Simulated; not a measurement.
# Single-point calculation of AlSi₂H₅

AlSi₂H₅, SMILES [AlH]1[SiH2][SiH2]1, computed with RKS r2SCAN-D4/def2-TZVPP.

The geometry is a minimum found at another level. The geometry comes from this level: PBE0-D4/def2-TZVP.

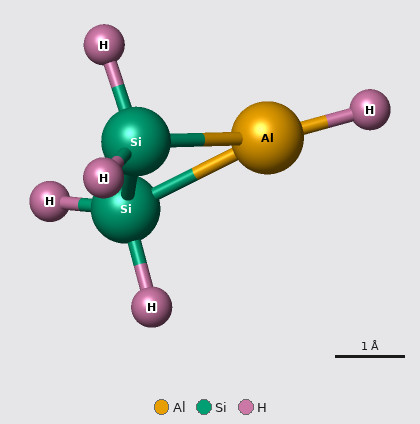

**Figure 1.** The input geometry (ball-and-stick view, seen at a tilt). Sticks mark near contacts. Bond lengths as drawn: Al–H 1.59 Å, Al–Si 2.41 Å, H–Si 1.49 to 1.50 Å and Si–Si 2.34 Å.

The input
```yaml
crystal:
  periodic: [false, false, false]
  atoms:
    - {symbol: Al, position_ang: [-1.311274, -0.016562, -0.916458]}
    - {symbol: Si, position_ang: [0.433948, 1.171192, 0.242060]}
    - {symbol: Si, position_ang: [0.392893, -1.161545, 0.340011]}
    - {symbol: H, position_ang: [-2.609291, -0.032444, -1.826074]}
    - {symbol: H, position_ang: [1.600516, 2.067697, 0.010016]}
    - {symbol: H, position_ang: [-0.346925, 1.649254, 1.428216]}
    - {symbol: H, position_ang: [1.246406, -1.631029, -0.798849]}
    - {symbol: H, position_ang: [0.593738, -2.046562, 1.521077]}
basis:
  gaussian: {orbitals: def2-TZVPP}
hamiltonian: {xc: r2scan, dispersion: d4}
```

Launched with:
```bash
dft run in.yaml --threads 2 --pin off --events-out ev --progress --plain --max-ram 4352MiB
```

Log
```
Functional definition: r2SCAN
  name "r2SCAN"
  cite "Furness, Kaplan, Ning, Perdew & Sun, J. Phys. Chem. Lett. 11, 8208 (2020) doi:10.1021/acs.jpclett.0c02405"
  cite "Furness, Kaplan, Ning, Perdew & Sun, J. Phys. Chem. Lett. 11, 9248 (2020) doi:10.1021/acs.jpclett.0c03077"
  parent r2scan
  parameter k0 = 0.174
  parameter k1 = 0.065
  parameter a1 = 4.9479
  exchange = r2scan_x(k0 = k0, k1 = k1, a1 = a1)
  correlation = r2scan_c
1140 factors; their error is unknown
mean field evaluation 1: about -22428.3434 eV, gradient 2.2e1 eV
mean field evaluation 2: about -22427.8330 eV, gradient 2.6e1 eV
mean field evaluation 4: about -22430.3623 eV, gradient 1.3e0 eV
mean field evaluation 8: about -22430.3670 eV, gradient 2.0e-2 eV
mean field evaluation 16: about -22430.3310 eV, gradient 6.1e-5 eV
mean field -22430.33103332 eV, -824.2994616501 hartree, gradient 6.1e-5 eV, S^2 0.000000; 0 other end points of the search recorded, 0 dependent functions left out
reference -22430.33104812 eV, -824.2994621938 hartree; 23, 23 occupied and 173, 173 virtual orbitals, 1140 factors
Total energy: -22430.37105999 eV, -824.3009326030 hartree
```

Results in brief

```tsv
quantity	value
outcome	converged
total energy	−22430.3711 eV
mean-field energy	−22430.3310 eV
dispersion energy	−0.0400 eV
SCF solution under orbital rotations	stable
hardware	2 threads of Arm Neoverse V2, 23 GiB of memory available, shared host
wall time	3.5 s (CPU time 6.6 s)
peak memory	0.24 GiB
```
